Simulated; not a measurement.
# LuCuS₂: how pressure changes the gap

LuCuS₂ (space group P3m1, No. 156), with a = 3.799 Å and c = 5.989 Å. The cell was relaxed at a row of set volumes; bands by the unnamed code with PBEsol.

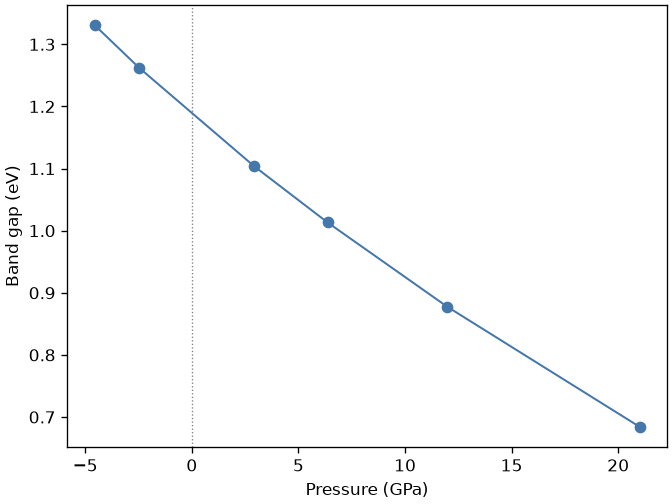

Near zero pressure the gap narrows by about 29 meV/GPa. At 21.0 GPa it has come to 0.68 eV. The curve flattens towards high pressure. Negative pressure stands for a crystal that is stretched. The gap itself is probably too small, as PBEsol gaps mostly are. The structure is taken as given: this run doesn't tell whether it is the form that the compound takes at room conditions.

Values given without a source come from calculations.

Measured cost of this study's runs, whether or not they are used above (unnamed code, PBEsol, LuCuS2, 4 atoms, cutoff 420 eV), all on 4 threads of Arm Neoverse V2, shared host:

| run | k-mesh | dense mesh | runs | wall time |
| --- | --- | --- | --- | --- |
| SCF | 6×6×4 | – | 1 | 2.6 s |
| cell relaxation | 9×9×6 | – | 8 | 11 to 36 s each |
| SCF, dense-mesh levels and bands, from a saved state | 9×9×6 | 12×12×8 | 3 | 11 to 12 s each |
| SCF and states at listed k-points, from a saved state | 9×9×6 | – | 6 | 7.6 to 14 s each |
| SCF, dense-mesh levels and bands, from a saved state | 9×9×6 | 18×18×8 | 3 | 15 to 16 s each |
